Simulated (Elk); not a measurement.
# Does SrFeO3 carry moments in Elk?

Wanted: the moments of SrFeO3 and the energy gained by spin polarisation.

Method: PBE with U = 5.40 eV, J = 0.90 eV on Fe d; all-electron APW+lo, Dirac cores, scalar-relativistic bands, in Elk 11.2.3 (patched build).

Experimental background.

“Neutron diffraction study of spin and charge ordering in SrFeO(3-delta)” (2012, arxiv:1207.0921) reports for SrFeO3, cubic perovskite, by single-crystal neutron diffraction (floating-zone crystal annealed at 5 kbar oxygen, 2 K): moment (ordered Fe4+ moment in helical phase I) 2.96 ± 0.012 μB.

This is a report of a sequence of runs, with most program output left out.

## Step 1: Starting point

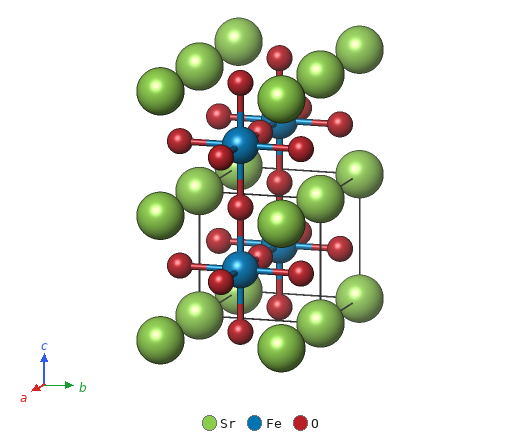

Start, viewed slightly off an axis; strontium green, iron blue, oxygen red. 2×1×2 cells are drawn. Some periodic images of atoms are drawn too.

As a file:

```cif
data_structure
_symmetry_space_group_name_H-M 'P 1'
_symmetry_Int_Tables_number 1
_cell_length_a 3.8288
_cell_length_b 3.8288
_cell_length_c 3.8288
_cell_angle_alpha 90.000
_cell_angle_beta 90.000
_cell_angle_gamma 90.000
_cell_volume 56.13
loop_
_atom_site_label
_atom_site_type_symbol
_atom_site_fract_x
_atom_site_fract_y
_atom_site_fract_z
_atom_site_occupancy
Sr1 Sr 0.00000 0.00000 0.00000 1
Fe2 Fe 0.50000 0.50000 0.50000 1
O3 O 0.00000 0.50000 0.50000 1
O4 O 0.50000 0.00000 0.50000 1
O5 O 0.50000 0.50000 0.00000 1
```

The cell comes from a database of computed structures and need not be the stable phase.

## Step 2: Order 1, typed as ferro +

The parallel start comes first: it fits the smallest cell, keeps the most symmetry and shows whether parallel moments form. A Hubbard U of customary size acts on the open shell; it was not fitted to this crystal.

Moments are seeded by fields in the spheres (the last three columns under atoms), set against the wanted direction and reduced each loop.

The input, elk.in:

```
tasks
  0

xctype
  20

reducebf
  0.6

epsengy
  1e-05

maxscl
  100

rgkmax
  7.0

nempty
  12

swidth
  0.003

lmaxi
  3

spinpol
  .true.

sppath
  './'

avec
  7.23540945153 0.00000000000 0.00000000000
  0.00000000000 7.23540945153 0.00000000000
  0.00000000000 0.00000000000 7.23540945153

atoms
  3
  'Sr.in'
  1
  0.0000000000 0.0000000000 0.0000000000   0.000000 0.000000 0.000000
  'Fe.in'
  1
  0.5000000000 0.5000000000 0.5000000000   0.000000 0.000000 -0.600000
  'O.in'
  3
  0.0000000000 0.5000000000 0.5000000000   0.000000 0.000000 0.000000
  0.5000000000 0.0000000000 0.5000000000   0.000000 0.000000 0.000000
  0.5000000000 0.5000000000 0.0000000000   0.000000 0.000000 0.000000

ngridk
  6 6 6

dft+u
  1 1
  2 2 0.198446 0.033074
```

On the command line:

```
> OMP_NUM_THREADS=2 elk
```

Elapsed: 5.6 min, on 2 threads of Arm Neoverse V1, shared host; peak memory 0.25 GiB; 11 min of CPU time.

Spin moment in the muffin-tin sphere by atom:

| atom | spin moment in the muffin-tin sphere (μB) |
| --- | --- |
| Sr1 | 0.01 |
| Fe2 | 3.70 |
| O3 | 0.07 |
| O4 | 0.07 |
| O5 | 0.07 |

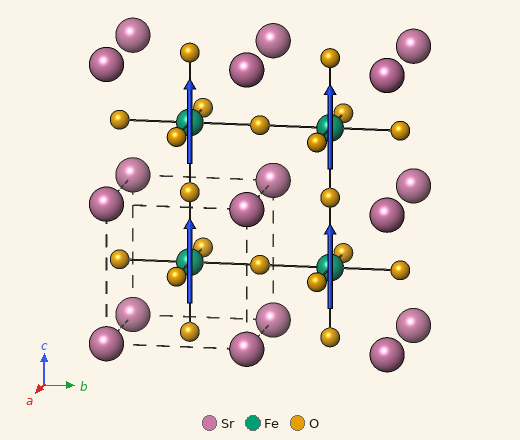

Spin moment in the muffin-tin sphere as arrows, the longest 3.70 μB. Up and down stand for the sign. Arrows give size and sign along the axis of quantisation, drawn up and down the page. 1×2×2 cells are drawn. Some periodic images of atoms are drawn too.

Numbers from this step:

```yaml
density_of_states_at_the_fermi_level: 0.5632 states/eV/cell
moment_between_the_spheres: 0.1447 μB
magnetization: 4.070 μB
final_state: ferromagnetic
```

After 24 cycles the largest moment stands at 3.70 μB.

## Step 3: Order 2, typed as no spin polarisation

A run without seeds gives the energy of the state without moments.

elk.in: that of step 2 with these lines changed.

```diff
@@ -5,5 +5,2 @@
   20
-
-reducebf
-  0.6
 
@@ -27,5 +24,2 @@
 
-spinpol
-  .true.
-
 sppath
@@ -45,3 +39,3 @@
   1
-  0.5000000000 0.5000000000 0.5000000000   0.000000 0.000000 -0.600000
+  0.5000000000 0.5000000000 0.5000000000   0.000000 0.000000 0.000000
   'O.in'
```

On the command line:

```
> OMP_NUM_THREADS=2 elk
```

Elapsed: 2.3 min, on 2 threads; peak memory 0.21 GiB.

Read from the output:

```yaml
density_of_states_at_the_fermi_level: 8.839 states/eV/cell
final_state: non-magnetic (no spin polarisation)
```

It lies 2621 meV a seeded atom over the first start.

## Step 4: Ranking

These are free energies at a smearing of 0.0816 eV, so its entropy term is in the differences. They are divided by the number of seeded atoms, so that cells of unlike size compare.

Orders:

| start | final state | typed order kept | energy over the lowest (meV a seeded atom) | largest sphere moment (μB) | net moment (μB a primitive cell) | DOS at the Fermi level (states/eV a primitive cell) | mesh matched | CPU time (s) |
| --- | --- | --- | --- | --- | --- | --- | --- | --- |
| ferro + | ferromagnetic | yes | 0 | 3.696 | 4.07 | 0.5632 | yes | 654.1 |
| no spin polarisation | non-magnetic | - | 2621 | 0 | 0 | 8.839 | yes | 271 |

## Step 5: Spin–orbit coupling

Orbital moments arise only with spin–orbit coupling, and measured moments hold them.

The run goes on from the saved lowest state, with the moments along the z axis of the cell.

elk.in: that of step 3 with these lines changed.

```diff
@@ -1,3 +1,4 @@
 tasks
-  0
+  1
+  15
 
@@ -5,2 +6,5 @@
   20
+
+reducebf
+  0.6
 
@@ -24,2 +28,11 @@
 
+spinpol
+  .true.
+
+spinorb
+  .true.
+
+cmagz
+  .true.
+
 sppath
@@ -39,3 +52,3 @@
   1
-  0.5000000000 0.5000000000 0.5000000000   0.000000 0.000000 0.000000
+  0.5000000000 0.5000000000 0.5000000000   0.000000 0.000000 -0.000600
   'O.in'
```

On the command line:

```
> OMP_NUM_THREADS=2 elk
```

Run time: 13 min. Hardware: 2 threads; peak memory 0.27 GiB.

Spin moment in the muffin-tin sphere by atom:

```
atom  spin moment in the muffin-tin sphere (μB)
 Sr1                                       0.01
 Fe2                                       3.69
  O3                                       0.07
  O4                                       0.07
  O5                                       0.07
```

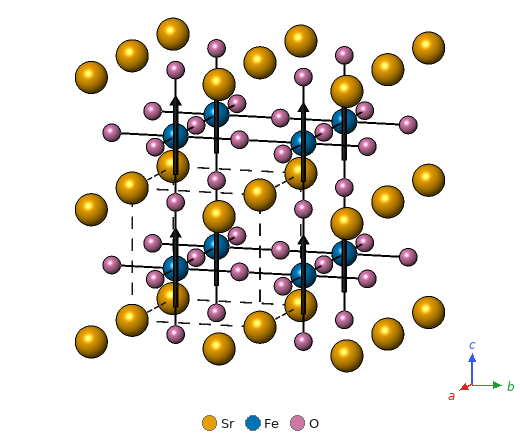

Spin moment in the muffin-tin sphere as arrows, the longest 3.69 μB. Up and down stand for the sign. Arrows give size and sign along the axis of quantisation, drawn up and down the page. 2×2×2 cells are drawn. Some periodic images of atoms are drawn too.

Numbers from this step:

| Property | Result |
| --- | --- |
| density of states at the Fermi level | 0.5641 states/eV/cell |
| moment between the spheres | 0.1447 μB |
| magnetization | 4.067 μB |
| final state | ferromagnetic |

Orbital moment <L> in the sphere by atom:

```
atom  x (μB)  y (μB)   z (μB)    size
 Sr1  0.0000  0.0000   0.0001  0.0001
 Fe2  0.0000  0.0000   0.0105  0.0105
  O3  0.0000  0.0000   0.0026  0.0026
  O4  0.0000  0.0000   0.0026  0.0026
  O5  0.0000  0.0000  -0.0006  0.0006
```

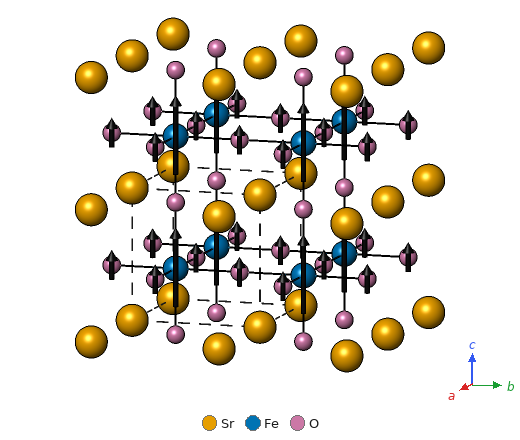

Orbital moment <L> in the sphere as arrows, the longest 0.0105 μB. Each arrow also spans its atom, so small moments look longer than they are. 2×2×2 cells are drawn. Some periodic images of atoms are drawn too.

## Step 6: What came out

| Item | Value |
| --- | --- |
| lower run | with moments |
| largest site moment | 3.70 μB |
| run without spin seeds, over the lowest | 2621 meV a seeded atom |
| with spin–orbit coupling: largest spin moment and its orbital moment | 3.69 and 0.0105 μB |

The crystal holds moments, up to 3.70 μB, and gains 2621 meV a seeded atom by them. Under a U a spinless open shell is left with part-filled orbitals, which the U penalises, so its energy is no clean measure of what the moments gain. The orbital moment is almost quenched. No antiferromagnetic order was tried, so the session says nothing on how the moments order. Computed site moments are spin alone, inside the muffin-tin sphere; measured ones also hold the orbital part and what lies outside the sphere, and fluctuations can lower them. With a GGA and lmaxo under 10 this build's totals carry angular errors that reach some ten meV an atom in oxides, so smaller differences are in doubt. Under a U a part-filled d shell can order its orbitals; no such lower state was searched for, and the cell's symmetry can forbid it.

Computed beside measured:

| quantity | measured | PBE with U = 5.40 eV, J = 0.90 eV on Fe d |
| --- | --- | --- |
| moment (Fe) (μB) | 2.96 | 3.70 (+24.9 %) |

Measured values from arxiv:1207.0921 (2012).

Verdict: The moment is off by +24.9 %. No cell relaxation is part of this session.

[Logs and program files are shortened in this print: banners, set-up blocks, solver, clock and traceback lines can be left out without a mark of their own.]

[Logs are printed without paths, hosts, clocks, repeated set-up lines and the standing remarks that a program may print on its own settings, such as how far it seeks lower states.]

[Hosts, paths, dates, database ids (printed as entryN), source tags and the programs' standing remarks are cut or masked in the printed files.]

[Where a cell is said to come from a database of computed structures, the database is the Materials Project.]
